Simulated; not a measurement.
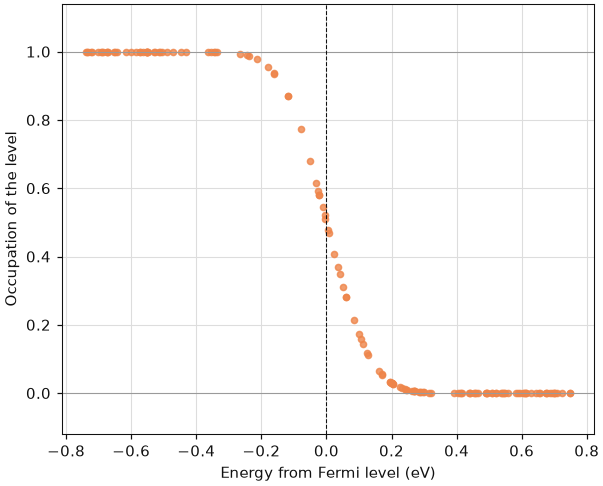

Occupations of the one-electron levels of the k mesh against their energy, from a run on Zr, space group P6_3/mmc, 2 atoms in the cell, with the program.

### Which smearing scheme was used (Fermi-Dirac, Gaussian, Methfessel-Paxton or cold), and about what width?

Gaussian smearing with a width of 0.15 eV. The occupations stay between 0 and 1 and die off fast, as an error function; the slope at the Fermi level is 1/(√π × width).

The run behind this (2 atoms in its input) took 3 s on one thread of Arm Neoverse V1. The host was shared, and the program was a development build.
